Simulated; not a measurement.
# Single-point calculation, with input and output: OsRu

System: OsRu (2 atoms in the cell).
Method: DFT, r2SCAN, plane waves, PAW, no spin polarisation.

The structure derives from a Materials Project entry. Figures and captions count atoms from 1; the log counts them from 0 in places.

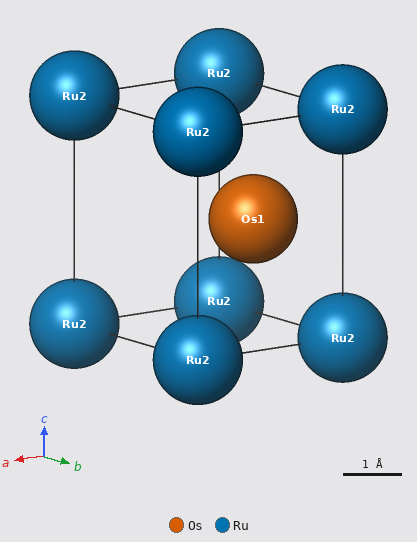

The structure as given in the input (spheres-only view of the cell of the calculation, seen at an oblique angle; atoms are numbered from 1 in the order of the input). An atom can appear more than once, as a periodic image.

The input:
```yaml
crystal:
  lattice:
    - [2.72700938491, -2.886751710355e-11, 0.0]
    - [-1.36350469243, 2.361659403705, 0.0]
    - [0.0, 0.0, 4.3003183659]
  atoms:
    - { symbol: Os, position: [0.3333333333333, 0.6666666666667, 0.5] }
    - { symbol: Ru, position: [0.0, -2.775557561563e-17, 0.0] }
basis:
  ecutwfc: 500
  ecutrho_ratio: 4
kpoints:
  mp_grid: { grid: [18, 18, 10] }
hamiltonian:
  xc: r2scan
scf:
  occupations: { method: gaussian, width: 0.05 }
output:
  forces: true
  stress: true
```

Launched with:
```bash
dft run input.yaml --threads 4 --pin off --max-ram 9216MiB --backend cpu --events-out ev --progress --plain --runs-dir out
```

Output:
```
Engine: dft, aarch64-unknown-linux-gnu
Pseudopotentials: kind: paw
Pseudopotential: Os, paw, valence charge 16, recommended cutoff 500 eV (meta_gga), Os.paw
Pseudopotential: Ru, paw, valence charge 16, recommended cutoff 500 eV (meta_gga), Ru.paw
Functional definition: r2SCAN
  parameter k0 = 0.174
  parameter k1 = 0.065
  parameter a1 = 4.9479
  exchange = r2scan_x(k0 = k0, k1 = k1, a1 = a1)
  correlation = r2scan_c
Crystal: 2 atoms, lattice volume = 27.695 Å³
Basis set: ecut = 500 eV, 687 PW (Γ), exchange–correlation on 80×80×128 points (64 copies of the dense FFT grid, shifted against one another)
Bands: 20, of which v1, the nominal top of the filled ones, is band 16 counted from 1 (15 counted from 0)
Symmetry: 12 space group operations
Space group: P-6m2 (ITA 187), of the structure as read, at distance tolerance 3.0e-5 Å
k-points: 222 of 3240 (time reversal used)
Non-local potential: Os, projectors of the file, l = 0: 3, l = 1: 2, l = 2: 2, l = 3: 1
Non-local potential: Ru, projectors of the file, l = 0: 3, l = 1: 2, l = 2: 2, l = 3: 1
PAW form: soft (Blöchl's): semilocal exchange-correlation on the pseudo side does not see the compensation charge
PAW frozen core: Os, regenerated for the run's functional (the file was generated under x = pbe(κ = 0.804, μ = 0.2195149727645171), c = pbe(β = 0.06672455060314922))
PAW frozen core: Ru, regenerated for the run's functional (the file was generated under x = pbe(κ = 0.804, μ = 0.2195149727645171), c = pbe(β = 0.06672455060314922))
PAW one-centre angular grid: Os, 590 points (default); XC on 160 Gauss nodes
PAW one-centre angular grid: Ru, 590 points (default); XC on 160 Gauss nodes
Initial density: superposition of atomic densities (neutral atoms: chi_scale 0, normalization atom), corrected by the library's trained network
Initial wavefunctions: pseudopotential atomic-orbital guess
Functional: x = r2scan, c = r2scan; τ floored in thin density (d = 2e-4 eV/Å³)
SCF iter   1: F=—  HF=-17288.329996 eV  |F-HF|=—  |Δ(HF+E_count)|=         —  Δρ=2.18e-2  dr2=2.21e-1  dr2_τ=4.49e-2  ethr=1.77e-3  ⟨swp⟩=4.7  Hψ=17849  notcnv=0
preconditioner: auto → none  [metal: Δε(μ)=0.006 eV  Ē_g=6.577 eV  σ=0.050 eV  W_gap=0.07  n_scr=8 (ndim 8)  ℏωp=28.2 eV  f_vac=0.000  D(μ)=1.81/eV (n_scr^D=22)  sad-step TF]
SCF iter   2: F=—  HF=-17288.346080 eV  |F-HF|=—  |Δ(HF+E_count)|=   1.61e-2  Δρ=1.07e-2  dr2=4.90e-2  dr2_τ=2.10e-2  ethr=6.92e-4  ⟨swp⟩=2.0  Hψ=7008  notcnv=0  defer=63
SCF iter   3: F=—  HF=-17288.346080 eV  |F-HF|=—  |Δ(HF+E_count)|=   4.92e-7  Δρ=4.34e-3  dr2=1.62e-3  dr2_τ=2.76e-4  ethr=1.53e-4  ⟨swp⟩=2.0  Hψ=5163  notcnv=0  defer=63
SCF iter   4: F=—  HF=-17288.348801 eV  |F-HF|=—  |Δ(HF+E_count)|=   2.72e-3  Δρ=1.23e-3  dr2=9.02e-4  dr2_τ=9.27e-5  ethr=5.08e-6  ⟨swp⟩=2.0  Hψ=7964  notcnv=0  defer=63
SCF iter   5: F=—  HF=-17288.348759 eV  |F-HF|=—  |Δ(HF+E_count)|=   4.17e-5  Δρ=3.21e-4  dr2=3.50e-5  dr2_τ=1.19e-6  ethr=2.82e-6  ⟨swp⟩=1.0  Hψ=4377  notcnv=0  defer=63
SCF iter   6: F=—  HF=-17288.348768 eV  |F-HF|=—  |Δ(HF+E_count)|=   9.24e-6  Δρ=7.72e-5  dr2=2.88e-6  dr2_τ=7.37e-8  ethr=1.09e-7  ⟨swp⟩=2.0  Hψ=5845  notcnv=0  defer=63
SCF iter   7: F=—  HF=-17288.348769 eV  |F-HF|=—  |Δ(HF+E_count)|=   9.24e-7  Δρ=2.03e-5  dr2=2.13e-7  dr2_τ=1.64e-8  ethr=9.00e-9  ⟨swp⟩=2.0  Hψ=6106  notcnv=0  defer=63
SCF iter   8: F=-17288.348769 eV  HF=-17288.348769 eV  |F-HF|=9.27e-9  |Δ(HF+E_count)|=   1.36e-8  Δρ=5.90e-6  dr2=1.54e-8  dr2_τ=1.56e-9  ethr=3.13e-10  ⟨swp⟩=4.0  Hψ=14263  notcnv=0
SCF 1 converged in 8 iterations: F = -17288.348769 eV  dr2 = 1.54e-8
  greatest PAW one-centre occupation: 1.000 electrons in one spin orbital (limit 2), on the Os atom at site 0 (counted from 0), in its partial waves of l = 0
```

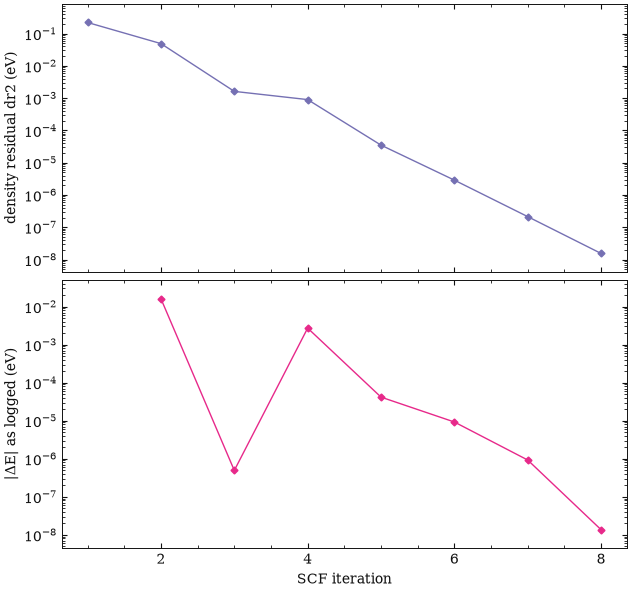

Convergence of the self-consistent field: density residual dr2 and size of the energy change against the SCF iteration. The residual falls at every step.

```
SCF converged after 8 iterations
Free energy (F): -17288.348769 eV
Harris-Foulkes:  -17288.348769 eV  (|F-HF|=9.27e-9)
Internal energy: -17288.346087 eV  (E = F + TS)
E sigma→0 (E₀):  -17288.347428 eV
Entropy (-TS):   -0.002683 eV (-1.341 meV/atom)
Fermi energy:    24.449943 eV
--- Per-component energies (eV) ---
  E_band       = -154.976300
  E_kinetic    = 1076.343496
  E_local      = -2051.232561  (includes V_loc(G=0)·N_el)
  E_nonlocal   = 341.207488
  E_hartree    = 733.578447
  E_xc         = -437.088760
  E_vxc        = -580.947986  (∫ρ·V_xc dr)
  E_paw        = -12517.661491  (= ΣΔE_a)
  E_vpaw       = -444.630988  (= ΣTr[D̂ρ^β])
  E_aug_tail   = -0.000052  (compensation charges beyond the density's cutoff)
  E_vtau       = 37.129139  (kinetic-family band-sum trace: ∫τ·v_τ [+ j·A + Jᵃ·Aᵃ] dr)
  E_ewald      = -4432.796685
  E_core_change = -0.695968  (= ΣΔE_core)
  E_smearing   = -0.002683  (= −TS)
  E_closure    = -0.000000  (closes the sum)
  Σ components = -17288.348769   (vs F -17288.348769, Δ=0.00e0)
--- Forces (eV/Å), atoms counted from 1 ---
  atom   1  Os     0.00000000     0.00000000     0.00000000
  atom   2  Ru    -0.00000000     0.00000000     0.00000000
  max |Σ_I F_I| component: 3.70e-17 eV/Å
--- Stress (GPa, compression-positive) ---
       -2.950923       0.000000      -0.000000
        0.000000      -2.950923       0.000000
       -0.000000       0.000000      -1.643769
  P = ⅓ Tr σ = -2.5152 GPa (-25.152 kbar)
```

Summary:

- outcome: converged
- space group (tolerance 0.01 Å): P-6m2 (187)
- electrons treated: 32
- free energy: −17288.3488 eV
- Fermi energy: 24.450 eV
- pressure: −2.52 GPa
- largest force (length of the vector): under 0.001 eV/Å
- hardware: 4 threads of Arm Neoverse V1, 24 GiB of memory available, shared host
- wall time: 6.7 s (CPU time 26 s)
- peak memory: 0.51 GiB

Remarks:

Settings chosen away from the usual ones: kpoints.mp_grid.grid = [18, 18, 10]. Spin–orbit coupling is left out, which matters for Os.
